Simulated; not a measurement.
# SnO2: symmetry broken, then relaxed, part 2 of 4

The task, for SnO2: relax the cell and disturb the structure and relax it again.

DFT r2SCAN, scalar-relativistic, plane waves, PAW. The steps go on from the part before.

## Step 3: Rough relaxation on the coarse mesh

File input.yaml:

```yaml
crystal:
  lattice:
    - [-5.37331, 5.37331, 1.616233]
    - [5.37331, -5.37331, 1.616233]
    - [5.37331, 5.37331, -1.616233]
  atoms:
    - { symbol: Sn, position: [0.3510765, 0.1689325, 0.520009] }
    - { symbol: Sn, position: [0.8310675, 0.3510765, 0.182144] }
    - { symbol: Sn, position: [0.1689325, 0.6489235, 0.817856] }
    - { symbol: Sn, position: [0.6489235, 0.8310675, 0.479991] }
    - { symbol: O, position: [0.1610445, 0.4570395, 0.618084] }
    - { symbol: O, position: [0.5429605, 0.1610445, 0.704005] }
    - { symbol: O, position: [0.4570395, 0.8389555, 0.295995] }
    - { symbol: O, position: [0.8389555, 0.5429605, 0.381916] }
    - { symbol: O, position: [0.8450715, 0.7943985, 0.63947] }
    - { symbol: O, position: [0.2056015, 0.8450715, 0.050673] }
    - { symbol: O, position: [0.1549285, 0.2056015, 0.36053] }
    - { symbol: O, position: [0.7943985, 0.1549285, 0.949327] }
basis:
  ecutwfc: 500
kpoints:
  mp_grid: { grid: [6, 6, 6] }
hamiltonian:
  xc: r2scan
scf:
  occupations: { method: gaussian, width: 0.1 }
output:
  forces: true
  stress: true
  eigenvalues: true
relax:
  adjacent_minimum: "off"
  f_tol: 0.05
  max_steps: 80
  cell: { stress_tol: 0.5 }
```

Launch:

```bash
> dft run input.yaml --threads 2 --pin off --max-ram 5120MiB --backend cpu --events-out ev --progress --plain --runs-dir out
```

Standard output:

```text
Warning: RAYON_NUM_THREADS=2 ignored (pool sized by the plan → 2); use --threads N
basis.fft_grid_basis auto: the FFT boxes are laid along the combinations [[1, 1, 0], [0, 1, 0], [0, 0, 1]] of the cell's own vectors, 3.232, 7.769 and 7.769 Å long. The dense box has 24×60×60 points. Along the cell's own vectors, as sized, it would have 60×60×60, 2.50 times as many. Of the 8 symmetry operations that the crystal satisfies within crystal.symmetry.tolerance (time reversal apart; of a slab, those that keep its plane) the dense box along the cell's own vectors carries 8, and the one as laid loses 6 of those. basis.fft_grid_basis: typed keeps the cell's own vectors: state it where this run's energies or levels are differenced outside the engine with another run's, or held beside a run that keeps those vectors.
Engine: dft, x86_64-unknown-linux-gnu
Pseudopotentials: kind: paw
Pseudopotential: Sn, paw, valence charge 14, recommended cutoff 500 eV (meta_gga), Sn.paw
Pseudopotential: O, paw, valence charge 6, recommended cutoff 500 eV (meta_gga), O.paw
Functional definition: r2SCAN
  parameter k0 = 0.174
  parameter k1 = 0.065
  parameter a1 = 4.9479
  exchange = r2scan_x(k0 = k0, k1 = k1, a1 = a1)
  correlation = r2scan_c
Crystal: 12 atoms, lattice volume = 186.658 Å³
Basis set: ecut = 500 eV, 4693 PW (Γ), FFT grids on a1+a2, a2, a3, exchange–correlation on 96×240×240 points (64 copies of the dense FFT grid, shifted against one another)
Bands: 64, of which v1, the nominal top of the filled ones, is band 52 counted from 1 (51 counted from 0)
Symmetry: 8 space group operations
Space group: I4/m (ITA 87), of the structure as read, at distance tolerance 5.7e-5 Å
k-points: 36 of 216
Non-local potential: Sn, projectors of the file, l = 0: 2, l = 1: 2, l = 2: 2, l = 3: 2
Non-local potential: O, projectors of the file, l = 0: 2, l = 1: 2, l = 2: 1
PAW form: soft (Blöchl's): semilocal exchange-correlation on the pseudo side does not see the compensation charge
PAW frozen core: Sn, regenerated for the run's functional (the file was generated under x = pbe(κ = 0.804, μ = 0.2195149727645171), c = pbe(β = 0.06672455060314922))
PAW frozen core: O, regenerated for the run's functional (the file was generated under x = pbe(κ = 0.804, μ = 0.2195149727645171), c = pbe(β = 0.06672455060314922))
PAW one-centre angular grid: Sn, 590 points (default); XC on 249 of its mesh's 2787 points in the sphere
PAW one-centre angular grid: O, 302 points (default); XC on 160 Gauss nodes
Initial density: superposition of atomic densities (neutral atoms: chi_scale 0, normalization atom), corrected by the library's trained network
Initial wavefunctions: pseudopotential atomic-orbital guess
Functional: x = r2scan, c = r2scan; τ floored in thin density (d = 2e-4 eV/Å³)
SCF iter   1: F=—  HF=-28703.188432 eV  |F-HF|=—  |Δ(HF+E_count)|=         —  Δρ=8.96e-3  dr2=1.12e-1  dr2_τ=4.54e-1  ethr=1.77e-3  ⟨swp⟩=6.3  Hψ=9596  notcnv=0  defer=95
preconditioner: auto → Resta (q_TF=auto, 2.475 Å⁻¹)  ε∞=2.9  [insulator: Δε(μ)=2.384 eV  Ē_g=20.074 eV  σ=0.100 eV  W_gap=1.00  n_scr=48 (ndim 8)  ℏωp=27.7 eV  f_vac=0.215  D(μ)=0.00/eV (n_scr^D=0)  ε∞_Penn≈2.9  vacuum switching on, ρ_ref=2.9e-2 e/Å³]
SCF iter   2: F=—  HF=-28703.379506 eV  |F-HF|=—  |Δ(HF+E_count)|=   1.91e-1  Δρ=5.25e-3  dr2=2.84e-2  dr2_τ=2.01e-3  ethr=1.07e-4  ⟨swp⟩=2.0  Hψ=4004  notcnv=0  defer=244
SCF iter   3: F=—  HF=-28703.379130 eV  |F-HF|=—  |Δ(HF+E_count)|=   3.76e-4  Δρ=7.95e-4  dr2=9.82e-4  dr2_τ=2.21e-4  ethr=2.73e-5  ⟨swp⟩=2.2  Hψ=2817  notcnv=0  defer=244
SCF iter   4: F=—  HF=-28703.379213 eV  |F-HF|=—  |Δ(HF+E_count)|=   8.28e-5  Δρ=2.60e-4  dr2=9.20e-5  dr2_τ=1.01e-5  ethr=9.44e-7  ⟨swp⟩=2.3  Hψ=3500  notcnv=0  defer=244
SCF iter   5: F=—  HF=-28703.379200 eV  |F-HF|=—  |Δ(HF+E_count)|=   1.25e-5  Δρ=1.26e-4  dr2=2.67e-5  dr2_τ=3.17e-6  ethr=8.84e-8  ⟨swp⟩=2.9  Hψ=3938  notcnv=0  defer=244
SCF iter   6: F=—  HF=-28703.379197 eV  |F-HF|=—  |Δ(HF+E_count)|=   3.20e-6  Δρ=5.37e-5  dr2=5.87e-6  dr2_τ=2.47e-7  ethr=2.57e-8  ⟨swp⟩=2.1  Hψ=2848  notcnv=0  defer=244
SCF iter   7: F=—  HF=-28703.379196 eV  |F-HF|=—  |Δ(HF+E_count)|=   1.16e-6  Δρ=1.41e-5  dr2=3.37e-7  dr2_τ=2.30e-8  ethr=5.64e-9  ⟨swp⟩=2.1  Hψ=3104  notcnv=0  defer=244
SCF iter   8: F=-28703.379196 eV  HF=-28703.379196 eV  |F-HF|=2.75e-9  |Δ(HF+E_count)|=   4.18e-8  Δρ=2.59e-6  dr2=9.69e-9  dr2_τ=8.84e-10  ethr=9.62e-11  ⟨swp⟩=16.0  Hψ=12887  notcnv=0
SCF 1 converged in 8 iterations: F = -28703.379196 eV  dr2 = 9.69e-9
relax step   1: F+E_penalty+E_count = -28703.37919608 eV  Δ(F+E_penalty+E_count) = +0.000e0 eV  max|allowed force component| = 6.071e-1 eV/Å  Δτ_max = 0.0000 Å  P = -6.326 GPa  Ω = 186.658 Å³  (8 SCF iters, dr2 threshold 1.00e-7 eV, accepted)
Crystal: 12 atoms, lattice volume = 182.266 Å³
Basis set: ecut = 500 eV, 4605 PW (Γ), FFT grids on a1+a2, a2, a3, exchange–correlation on 96×240×240 points (64 copies of the dense FFT grid, shifted against one another)
Initial density: handed on by an earlier stage of this run
Initial wavefunctions: those handed on with the density
iter 1 solved again at ethr=1.47e-4 eV; its pass at ethr=3.10e-3 eV (dr2=1.53e-1 eV) is discarded
SCF iter   1: F=—  HF=-28703.419606 eV  |F-HF|=—  |Δ(HF+E_count)|=         —  Δρ=1.20e-2  dr2=1.49e-1  dr2_τ=9.30e-1  ethr=1.47e-4  ⟨swp⟩=3.2  Hψ=10424  notcnv=0
preconditioner: auto → Resta (q_TF=auto, 2.485 Å⁻¹)  ε∞=2.9  [insulator: Δε(μ)=2.539 eV  Ē_g=20.351 eV  σ=0.100 eV  W_gap=1.00  n_scr=48 (ndim 8)  ℏωp=28.0 eV  f_vac=0.218  D(μ)=0.00/eV (n_scr^D=0)  ε∞_Penn≈2.9]
SCF iter   2: F=—  HF=-28703.549774 eV  |F-HF|=—  |Δ(HF+E_count)|=   1.30e-1  Δρ=4.86e-3  dr2=2.08e-2  dr2_τ=3.81e-3  ethr=1.44e-4  ⟨swp⟩=3.6  Hψ=5260  notcnv=0
SCF iter   3: F=—  HF=-28703.550003 eV  |F-HF|=—  |Δ(HF+E_count)|=   2.29e-4  Δρ=2.16e-3  dr2=4.69e-3  dr2_τ=5.14e-4  ethr=2.00e-5  ⟨swp⟩=2.9  Hψ=3825  notcnv=0  defer=1
SCF iter   4: F=—  HF=-28703.550391 eV  |F-HF|=—  |Δ(HF+E_count)|=   3.88e-4  Δρ=6.78e-4  dr2=6.39e-4  dr2_τ=1.02e-4  ethr=4.51e-6  ⟨swp⟩=2.2  Hψ=3227  notcnv=0  defer=1
SCF iter   5: F=—  HF=-28703.550372 eV  |F-HF|=—  |Δ(HF+E_count)|=   1.94e-5  Δρ=1.51e-4  dr2=3.17e-5  dr2_τ=3.85e-6  ethr=6.15e-7  ⟨swp⟩=2.0  Hψ=3353  notcnv=0  defer=1
SCF iter   6: F=—  HF=-28703.550386 eV  |F-HF|=—  |Δ(HF+E_count)|=   1.44e-5  Δρ=5.49e-5  dr2=4.55e-6  dr2_τ=4.59e-7  ethr=3.05e-8  ⟨swp⟩=3.0  Hψ=4759  notcnv=0  defer=1
SCF iter   7: F=-28703.550389 eV  HF=-28703.550388 eV  |F-HF|=3.30e-7  |Δ(HF+E_count)|=   2.14e-6  Δρ=1.23e-5  dr2=2.41e-7  dr2_τ=1.40e-8  ethr=1.15e-9  ⟨swp⟩=12.0  Hψ=12777  notcnv=0
SCF 2 converged in 7 iterations: F = -28703.550389 eV  dr2 = 2.41e-7
relax step   2: F+E_penalty+E_count = -28703.55038858 eV  Δ(F+E_penalty+E_count) = -1.712e-1 eV  max|allowed force component| = 3.050e-1 eV/Å  Δτ_max = 0.0625 Å  P = -0.167 GPa  Ω = 182.266 Å³  energy of the carried Pulay correction = +1.604e-3 eV  (7 SCF iters, dr2 threshold 1.20e-6 eV, accepted)
Crystal: 12 atoms, lattice volume = 180.215 Å³
Basis set: ecut = 500 eV, 4533 PW (Γ), FFT grids on a1+a2, a2, a3, exchange–correlation on 96×240×240 points (64 copies of the dense FFT grid, shifted against one another)
iter 1 solved again at ethr=1.61e-5 eV; its pass at ethr=3.10e-3 eV (dr2=1.67e-2 eV) is discarded
SCF iter   1: F=—  HF=-28703.596567 eV  |F-HF|=—  |Δ(HF+E_count)|=         —  Δρ=4.52e-3  dr2=1.64e-2  dr2_τ=1.80e-1  ethr=1.61e-5  ⟨swp⟩=2.4  Hψ=11220  notcnv=0
preconditioner: auto → Resta (q_TF=auto, 2.489 Å⁻¹)  ε∞=2.9  [insulator: Δε(μ)=2.638 eV  Ē_g=20.427 eV  σ=0.100 eV  W_gap=1.00  n_scr=48 (ndim 8)  ℏωp=28.2 eV  f_vac=0.214  D(μ)=0.00/eV (n_scr^D=0)  ε∞_Penn≈2.9]
SCF iter   2: F=—  HF=-28703.569633 eV  |F-HF|=—  |Δ(HF+E_count)|=   2.69e-2  Δρ=2.31e-3  dr2=3.86e-3  dr2_τ=3.92e-4  ethr=1.58e-5  ⟨swp⟩=2.6  Hψ=4632  notcnv=0
SCF iter   3: F=—  HF=-28703.569785 eV  |F-HF|=—  |Δ(HF+E_count)|=   1.53e-4  Δρ=9.23e-4  dr2=8.07e-4  dr2_τ=8.88e-5  ethr=3.71e-6  ⟨swp⟩=2.8  Hψ=3974  notcnv=0
SCF iter   4: F=—  HF=-28703.569863 eV  |F-HF|=—  |Δ(HF+E_count)|=   7.77e-5  Δρ=2.41e-4  dr2=8.16e-5  dr2_τ=1.30e-5  ethr=7.76e-7  ⟨swp⟩=2.4  Hψ=3255  notcnv=0
SCF iter   5: F=—  HF=-28703.569881 eV  |F-HF|=—  |Δ(HF+E_count)|=   1.79e-5  Δρ=5.54e-5  dr2=7.58e-6  dr2_τ=5.03e-7  ethr=7.84e-8  ⟨swp⟩=2.3  Hψ=3639  notcnv=0
SCF iter   6: F=—  HF=-28703.569890 eV  |F-HF|=—  |Δ(HF+E_count)|=   8.99e-6  Δρ=3.76e-5  dr2=2.60e-6  dr2_τ=2.83e-7  ethr=1.15e-9  ⟨swp⟩=13.2  Hψ=13363  notcnv=0
SCF iter   7: F=-28703.569893 eV  HF=-28703.569892 eV  |F-HF|=9.94e-7  |Δ(HF+E_count)|=   1.75e-6  Δρ=8.84e-6  dr2=3.04e-7  dr2_τ=1.06e-8  ethr=1.15e-9  ⟨swp⟩=8.3  Hψ=9757  notcnv=0
SCF 3 converged in 7 iterations: F = -28703.569893 eV  dr2 = 3.04e-7
relax step   3: F+E_penalty+E_count = -28703.56989277 eV  Δ(F+E_penalty+E_count) = -1.950e-2 eV  max|allowed force component| = 1.361e-1 eV/Å  Δτ_max = 0.0275 Å  P = +0.453 GPa  Ω = 180.215 Å³  energy of the carried Pulay correction = +2.367e-3 eV  (7 SCF iters, dr2 threshold 1.20e-6 eV, accepted)
[... 11 lines left out ...]
relax step   4: F+E_penalty+E_count = -28703.57216412 eV  Δ(F+E_penalty+E_count) = -2.271e-3 eV  max|allowed force component| = 4.523e-2 eV/Å  Δτ_max = 0.0163 Å  P = +0.078 GPa  Ω = 180.892 Å³  energy of the carried Pulay correction = +2.114e-3 eV  (6 SCF iters, dr2 threshold 1.16e-6 eV, accepted)
Initial wavefunctions: pseudopotential atomic-orbital guess (no wavefunctions were taken with the density)
iter 1 solved again at ethr=1.82e-7 eV; its pass at ethr=3.10e-3 eV (dr2=1.89e-4 eV) is discarded
SCF iter   1: F=—  HF=-28703.569891 eV  |F-HF|=—  |Δ(HF+E_count)|=         —  Δρ=8.18e-5  dr2=1.31e-6  dr2_τ=4.52e-6  ethr=1.82e-7  ⟨swp⟩=4.0  Hψ=17117  notcnv=0
preconditioner: auto → Resta (q_TF=auto, 2.488 Å⁻¹)  ε∞=2.9  [insulator: Δε(μ)=2.624 eV  Ē_g=20.378 eV  σ=0.100 eV  W_gap=1.00  n_scr=48 (ndim 8)  ℏωp=28.2 eV  f_vac=0.217  D(μ)=0.00/eV (n_scr^D=0)  ε∞_Penn≈2.9  vacuum switching on, ρ_ref=3.0e-2 e/Å³]
SCF iter   2: F=—  HF=-28703.569868 eV  |F-HF|=—  |Δ(HF+E_count)|=   2.30e-5  Δρ=4.21e-5  dr2=3.61e-7  dr2_τ=3.55e-7  ethr=1.26e-9  ⟨swp⟩=3.0  Hψ=4529  notcnv=0
SCF iter   3: F=—  HF=-28703.569869 eV  |F-HF|=—  |Δ(HF+E_count)|=   8.55e-7  Δρ=8.34e-6  dr2=8.74e-8  dr2_τ=1.66e-8  ethr=3.47e-10  ⟨swp⟩=2.0  Hψ=3456  notcnv=0
SCF iter   4: F=-28703.569869 eV  HF=-28703.569869 eV  |F-HF|=2.62e-9  |Δ(HF+E_count)|=   1.03e-8  Δρ=9.36e-7  dr2=1.75e-9  dr2_τ=2.47e-10  ethr=1.15e-11  ⟨swp⟩=9.5  Hψ=11787  notcnv=0
SCF 5 converged in 4 iterations: F = -28703.569869 eV  dr2 = 1.75e-9
relax step   5: F+E_penalty+E_count = -28703.56986852 eV  Δ(F+E_penalty+E_count) = +2.296e-3 eV  max|allowed force component| = 4.519e-2 eV/Å  Δτ_max = 0.0000 Å  P = +0.089 GPa  Ω = 180.892 Å³  stress off target by 1.16e-1 GPa  SCF on the basis re-selected at this cell (its energy is not comparable with the rows above)  (4 SCF iters)
basis re-selected at this cell: Δ(F+E_penalty+E_count) = +2.296e-3 eV, ΔP = +0.010 GPa vs the last step (what re-selecting the basis moved, of the pressure what is left beyond the Pulay correction that the steps carried, after the strain that the cell walked since its last selection, with what the two solves' SCF thresholds leave and, on support functions, any second-order correction that the steps lacked; it is no measure of the basis error at this ecutwfc). This SCF's stress stands 1.16e-1 GPa from its target on what of the cell is left free (relax.cell.stress_tol is 5.00e-1 GPa) and its largest allowed force component is 4.52e-2 eV/Å (relax.f_tol is 5.00e-2 eV/Å): within both
SCF converged after 4 iterations
Free energy (F): -28703.569869 eV
Harris-Foulkes:  -28703.569869 eV  (|F-HF|=2.62e-9)
Internal energy: -28703.569869 eV  (E = F + TS)
E sigma→0 (E₀):  -28703.569869 eV
Fermi energy:    6.372987 eV
--- Per-component energies (eV) ---
  E_band       = -683.544242
  E_kinetic    = 2168.752616
  E_local      = -10404.339070  (includes V_loc(G=0)·N_el)
  E_nonlocal   = 261.878418
  E_hartree    = 5143.528791
  E_xc         = -2071.931021
  E_vxc        = -1246.885434  (∫ρ·V_xc dr)
  E_paw        = -17968.910584  (= ΣΔE_a)
  E_vpaw       = -1829.725231  (= ΣTr[D̂ρ^β])
  E_aug_tail   = 0.008248  (compensation charges beyond the density's cutoff)
  E_vtau       = 79.706053  (kinetic-family band-sum trace: ∫τ·v_τ [+ j·A + Jᵃ·Aᵃ] dr)
  E_ewald      = -5835.243017
  E_core_change = 2.685752  (= ΣΔE_core)
  E_smearing   = -0.000000  (= −TS)
  E_closure    = -0.000000  (closes the sum)
  Σ components = -28703.569869   (vs F -28703.569869, Δ=0.00e0)
--- Forces (eV/Å), atoms counted from 1 ---
  atom   1  Sn     0.03772398     0.03169124     0.00000000
  atom   2  Sn     0.03169124    -0.03772398    -0.00000000
  atom   3  Sn    -0.03169124     0.03772398    -0.00000000
  atom   4  Sn    -0.03772398    -0.03169124     0.00000000
  atom   5  O      0.04519285    -0.00770200     0.00000000
  atom   6  O     -0.00770200    -0.04519285     0.00000000
  atom   7  O      0.00770200     0.04519285     0.00000000
  atom   8  O     -0.04519285     0.00770200     0.00000000
  atom   9  O     -0.01758675    -0.00204001    -0.00000000
  atom  10  O     -0.00204001     0.01758675    -0.00000000
  atom  11  O      0.01758675     0.00204001    -0.00000000
  atom  12  O      0.00204001    -0.01758675    -0.00000000
  max |Σ_I F_I| component: 4.34e-18 eV/Å
--- Stress (GPa, compression-positive) ---
        0.075162      -0.000000       0.000000
        0.000000       0.075162      -0.000000
        0.000000       0.000000       0.115806
  P = ⅓ Tr σ = 0.0887 GPa (0.887 kbar)
--- Band table (eV; the first three rows and the last of 36) ---
  k-point 0: bands = ["-16.1394", "-16.1394", "-15.9430", "-15.4293", "-15.2607", "-15.1957", "-15.1630", "-15.1630", "-15.1536", "-15.1536", "-15.1192", "-15.1018", "-15.0513", "-15.0269", "-14.9570", "-14.9570", "-14.9560", "-14.9560", "-14.8958", "-14.8793", "-14.1372", "-13.3197", "-12.9873", "-12.9873", "-12.6996", "-11.6142", "-11.0218", "-11.0218", "-1.2527", "-0.8618", "-0.8618", "0.8642", "1.5865", "2.1788", "2.1788", "2.3743", "2.4121", "2.4121", "2.5329", "3.2126", "3.4904", "3.8231", "3.9276", "4.2022", "4.2022", "4.3207", "4.3207", "4.4522", "4.6165", "4.8399", "4.8544", "4.8544", "7.6842", "10.8105", "10.8105", "11.2026", "12.8320", "12.8320", "13.2428", "13.3386", "14.9417", "16.7347", "16.8417", "16.8417"]
  k-point 1: bands = ["-16.1649", "-16.1409", "-15.8918", "-15.4407", "-15.2614", "-15.2178", "-15.1632", "-15.1630", "-15.1528", "-15.1473", "-15.1181", "-15.1030", "-15.0522", "-15.0356", "-14.9569", "-14.9567", "-14.9563", "-14.9556", "-14.8947", "-14.8804", "-14.1124", "-13.4033", "-12.9716", "-12.9194", "-12.6599", "-11.7374", "-11.0125", "-10.9557", "-1.4972", "-0.8945", "-0.5253", "0.9003", "1.5485", "2.0791", "2.1787", "2.2427", "2.4793", "2.5205", "2.5840", "3.2721", "3.4367", "3.7908", "3.9099", "4.1928", "4.2021", "4.2201", "4.3394", "4.4732", "4.6105", "4.7200", "4.8543", "4.9481", "7.8830", "10.4856", "10.8636", "11.3887", "12.8073", "12.8422", "13.2414", "13.3372", "14.9188", "16.5324", "16.8260", "16.9715"]
  k-point 2: bands = ["-16.1997", "-16.1438", "-15.7885", "-15.4871", "-15.2630", "-15.2502", "-15.1635", "-15.1630", "-15.1505", "-15.1439", "-15.1150", "-15.1060", "-15.0543", "-15.0483", "-14.9569", "-14.9567", "-14.9562", "-14.9549", "-14.8915", "-14.8832", "-14.0474", "-13.5575", "-12.9570", "-12.7508", "-12.5910", "-11.9809", "-10.9933", "-10.8621", "-1.7364", "-0.9569", "-0.0574", "0.9728", "1.4656", "1.9274", "1.9778", "2.1786", "2.5626", "2.7481", "2.7494", "3.2946", "3.3112", "3.7153", "3.8820", "4.0491", "4.1787", "4.2019", "4.3877", "4.5165", "4.5896", "4.5924", "4.8557", "5.0068", "8.3566", "9.9443", "10.9723", "11.5617", "12.7812", "12.8927", "13.1251", "13.3829", "14.9010", "16.3217", "16.7871", "16.8614"]
  k-point 35: bands = ["-16.3246", "-15.8647", "-15.7339", "-15.7339", "-15.2505", "-15.2505", "-15.1746", "-15.1588", "-15.1522", "-15.1514", "-15.1103", "-15.1103", "-15.0529", "-15.0529", "-14.9791", "-14.9695", "-14.9430", "-14.9370", "-14.8874", "-14.8874", "-13.7388", "-13.5514", "-13.5514", "-12.4785", "-12.2484", "-12.2484", "-11.1934", "-10.6629", "-2.1594", "-0.1370", "-0.1370", "0.4308", "1.7344", "1.9861", "1.9861", "2.4697", "2.6432", "2.9034", "2.9034", "3.0022", "3.0913", "3.7406", "3.7406", "3.7729", "4.1682", "4.1908", "4.3331", "4.3331", "4.5692", "4.5692", "4.8895", "5.0598", "9.7400", "9.7400", "9.9356", "11.6615", "12.8429", "12.9739", "13.1735", "13.1735", "15.0476", "15.9675", "16.7173", "16.7173"]
--- Relaxed structure (4 steps of the walk, 4 accepted, 1 SCFs on fresh bases) ---
  F+E_penalty+E_count = -28703.56986852 eV   max|allowed force component| = 4.519e-2 eV/Å   (the final SCF, on the basis selected at the relaxed cell)
  cell:  # Å, volume = 180.8925 Å³
    - [-5.325123648048605, 5.325123648048605, 1.594781379465414]
    - [5.325123648048605, -5.325123648048605, 1.594781379465414]
    - [5.325123648048605, 5.325123648048605, -1.594781379465414]
  atoms:
    - { symbol: Sn, position: [0.34923654362791084, 0.16584915640061798, 0.5150857000285288] }
    - { symbol: Sn, position: [0.834150843599382, 0.3492365436279108, 0.18338738722729286] }
    - { symbol: Sn, position: [0.16584915640061798, 0.6507634563720892, 0.8166126127727071] }
    - { symbol: Sn, position: [0.6507634563720891, 0.8341508435993821, 0.4849142999714713] }
    - { symbol: O, position: [0.15998495357331446, 0.4587877018359244, 0.6187726554092389] }
    - { symbol: O, position: [0.5412122981640756, 0.15998495357331455, 0.7011972517373901] }
    - { symbol: O, position: [0.45878770183592443, 0.8400150464266853, 0.29880274826260994] }
    - { symbol: O, position: [0.8400150464266853, 0.5412122981640756, 0.381227344590761] }
    - { symbol: O, position: [0.8434669489721176, 0.7904510172170277, 0.6339179661891453] }
    - { symbol: O, position: [0.2095489827829724, 0.8434669489721177, 0.05301593175509012] }
    - { symbol: O, position: [0.15653305102788234, 0.20954898278297232, 0.3660820338108547] }
    - { symbol: O, position: [0.7904510172170276, 0.1565330510278823, 0.9469840682449099] }
```

It took 85 s on 2 threads of Intel Xeon Platinum 8488C (Sapphire Rapids), shared host; peak memory 1.1 GiB.

Step by step:

| step | E - E(step 1) (eV/cell) | largest force component (eV/Å) | pressure (GPa) | volume (Å³) |
| --- | --- | --- | --- | --- |
| 1 | 0.0000 | 0.6071 | -6.33 | 186.66 |
| 2 | -0.1712 | 0.3050 | -0.17 | 182.27 |
| 3 | -0.1907 | 0.1361 | 0.45 | 180.22 |
| 4 | -0.1930 | 0.0452 | 0.08 | 180.89 |
| 5 | -0.1907 | 0.0452 | 0.09 | 180.89 |

Step 1 is the start. Step 5 repeats the geometry before it on a plane-wave basis chosen anew for that cell, so its energy need not be comparable with the rows above.

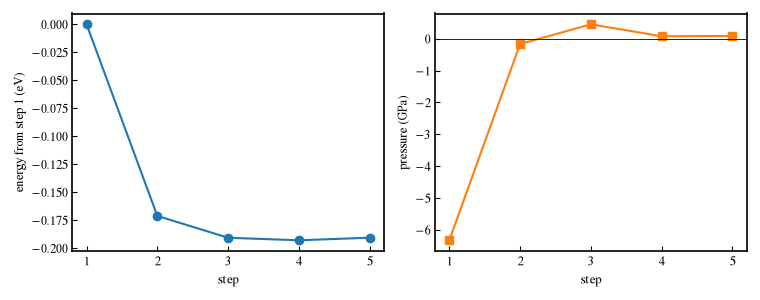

Energy and pressure along the relaxation.

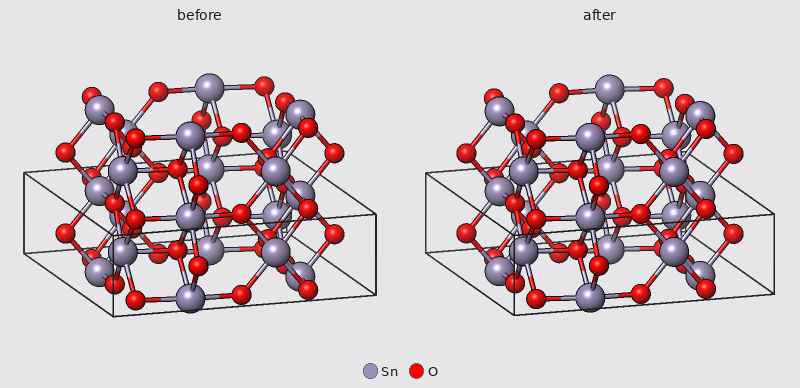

Before and after, at one scale.

Lengths and angles in the start's conventional setting:

|  | before | after | change |
| --- | --- | --- | --- |
| a (Å) | 10.747 | 10.650 | -0.9 % |
| b (Å) | 10.747 | 10.650 | -0.9 % |
| c (Å) | 3.232 | 3.190 | -1.3 % |
| volume (Å³/atom) | 15.55 | 15.07 | -3.1 % |
| shortest distance (Å) | 2.064 | 2.046 | -0.9 % |
| space group (0.01 Å) | I4/m | I4/m | same |

The run keeps the 8 symmetry operations of the start, so it could not have lowered the symmetry.

(Part 2 of 4 ends here.)
